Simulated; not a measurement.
C₂H₃LiO: single-point calculation

- system: C₂H₃LiO
- method: RKS PBE-D4/def2-TZVPP

The geometry comes from this level: PBE0-D4/def2-TZVP.

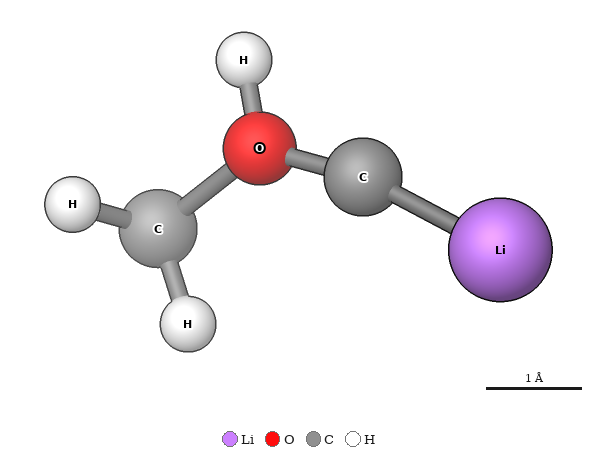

*The structure as given in the input (ball-and-stick view, seen at a tilt). Sticks mark near contacts.*

### Input
```yaml
crystal:
  periodic: [false, false, false]
  atoms:
    - {symbol: Li, position_ang: [-0.546873, -2.911870, 0.727880]}
    - {symbol: O, position_ang: [0.453932, -0.024929, 0.217331]}
    - {symbol: C, position_ang: [0.155677, -1.242190, 0.522027]}
    - {symbol: C, position_ang: [-0.149486, 1.036890, -0.801237]}
    - {symbol: H, position_ang: [1.342813, 0.327310, 0.440441]}
    - {symbol: H, position_ang: [-0.389950, 1.839945, -0.084861]}
    - {symbol: H, position_ang: [-1.088763, 0.519132, -1.038584]}
basis:
  gaussian: {orbitals: def2-TZVPP}
hamiltonian: {xc: pbe, dispersion: d4}
```

Hardware: 2 threads of Arm Neoverse V2, 23 GiB of memory available, shared host.

Launched with:
```bash
dft run in.yaml --threads 2 --pin off --events-out ev --progress --plain --max-ram 4352MiB
```

### The program's output
```
Functional definition: PBE
  name "PBE"
  cite "Perdew, Burke & Ernzerhof, Phys. Rev. Lett. 77, 3865 (1996) doi:10.1103/PhysRevLett.77.3865"
  parent pbe
  parameter kappa = 0.804
  parameter beta = 0.06672455060314922
  exchange = pbe_x(kappa = kappa, mu = beta*pi^2/3)
  correlation = pbe_c(beta = beta)
833 factors; their error is unknown
mean field evaluation 1: about -4353.5075 eV, gradient 5.8e1 eV
mean field evaluation 2: about -4292.1481 eV, gradient 1.1e2 eV
mean field evaluation 4: about -4354.2463 eV, gradient 5.6e1 eV
mean field evaluation 8: about -4362.8535 eV, gradient 7.4e-1 eV
mean field evaluation 16: about -4362.8447 eV, gradient 3.9e-4 eV
mean field -4362.84471572 eV, -160.3315860604 hartree, gradient 4.9e-5 eV, S^2 0.000000; 0 other end points of the search recorded, 0 dependent functions left out
reference -4362.84475946 eV, -160.3315876678 hartree; 13, 13 occupied and 141, 141 virtual orbitals, 833 factors
Total energy: -4362.93951013 eV, -160.3350696908 hartree
```

### Key numbers

| quantity | value |
| --- | --- |
| outcome | converged |
| total energy | −4362.9395 eV |
| mean-field energy | −4362.8448 eV |
| dispersion energy | −0.0948 eV |
| SCF solution under orbital rotations | stable |
| wall time | 1.5 s (CPU time 2.8 s) |
| peak memory | 0.15 GiB |
